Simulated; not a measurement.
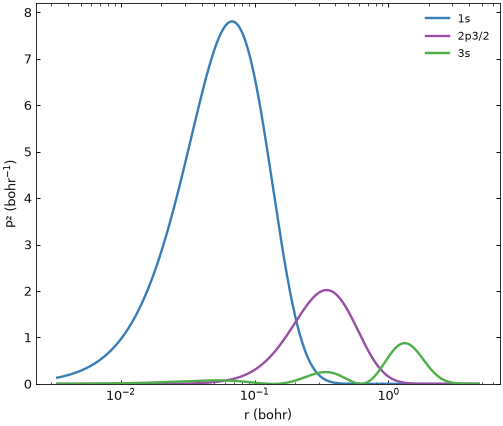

The radial probability densities P² (large components) of 3s, 2p3/2 and 1s. 1s: outer maximum at 0.0676 bohr, ⟨r⟩ = 0.104 bohr, 0 nodes, eigenvalue −2199 eV; 2p3/2: outer maximum at 0.345 bohr, ⟨r⟩ = 0.462 bohr, 0 nodes, eigenvalue −223.2 eV; 3s: outer maximum at 1.32 bohr, ⟨r⟩ = 1.46 bohr, 2 nodes, eigenvalue −78.0 eV.

Run report: P⁵⁺, atomic calculation

- system: P⁵⁺ (Z = 15, 10 electrons) in the configuration [He] 2s2 2p5 3s1 (2p1/2: 2, 2p3/2: 3).
- method: Dirac Kohn-Sham, BLYP, spin-unpolarised, spherical densities, finite nucleus (the in-house radial solver)

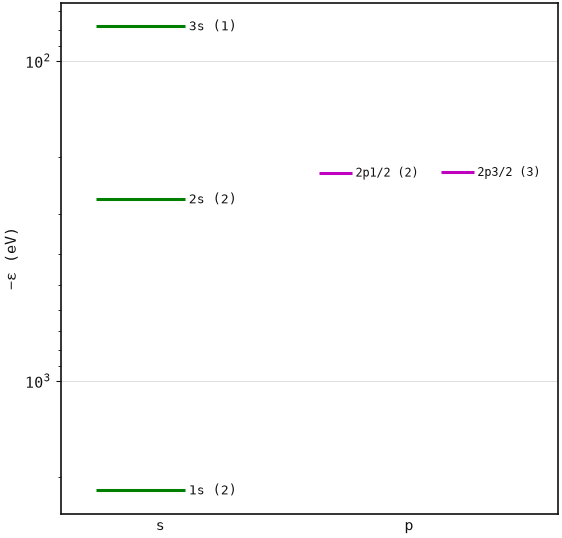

All occupied levels, on a logarithmic scale of binding energy, are drawn (occupations in brackets, the lower j at the left of each column). The highest occupied level is 3s at −78.0 eV. From the top down the occupied levels run 3s (−78.0 eV), 2p3/2 (−223.2 eV), 2p1/2 (−224.2 eV), 2s (−270.9 eV), 1s (−2199 eV). Spin-orbit splittings: 2p 1.01 eV.

Input and output of the run follow.

### Input
```
Z 15
configuration [He] 2s2 2p2 2p3 3s1
relativity Dirac
functional b88,lyp
spin unpolarised
j_filling energy
nucleus finite rms 3.1889 fm
c 137.035999084
```

Energies in input and log are in hartree, lengths in bohr (the nuclear radius in fm).

### Log
```
1s1/2   1   2.0000         -80.81762329
2s1/2   1   2.0000          -9.95519689
2p1/2   1   2.0000          -8.23790028
2p3/2   1   3.0000          -8.20081719
3s1/2   1   1.0000          -2.86748050
Etot -330.6138681169824
Ekin 332.00189752635794
Encl -753.1747804876893
Eh 110.91487842281322
Exc -20.35586357846426
err 3.146590322763749e-10
it 15
```

### Slater integrals of the outer shells (hartree)

| integral | value |
| --- | --- |
| F0(3s1/2,3s1/2) | 0.6145 |
| F0(3s1/2,2p3/2) | 0.8091 |
| G1(3s1/2,2p3/2) | 0.0730 |
| F0(3s1/2,2p1/2) | 0.8095 |
| G1(3s1/2,2p1/2) | 0.0730 |
| F0(3s1/2,2s1/2) | 0.7997 |
| G0(3s1/2,2s1/2) | 0.0581 |
| F0(2p3/2,2p3/2) | 1.9827 |
| F2(2p3/2,2p3/2) | 0.9218 |
| F0(2p3/2,2p1/2) | 1.9870 |
| F2(2p3/2,2p1/2) | 0.9233 |
| G0(2p3/2,2p1/2) | 1.9838 |
| G2(2p3/2,2p1/2) | 0.9221 |
| F0(2p3/2,2s1/2) | 1.8713 |

### Key numbers

```
                       quantity                      value
                        outcome                  converged
                   total energy        −330.613868 hartree
                 kinetic energy         332.001898 hartree
        electron–nucleus energy        −753.174780 hartree
                 Hartree energy         110.914878 hartree
    exchange–correlation energy         −20.355864 hartree
radius at density 0.001 e/bohr³                  2.59 bohr
                 SCF iterations                         15
                       hardware  1 CPU thread, shared host
```

Run time: the run behind this took 0.07 s (wall time) on one thread (processor not recorded).
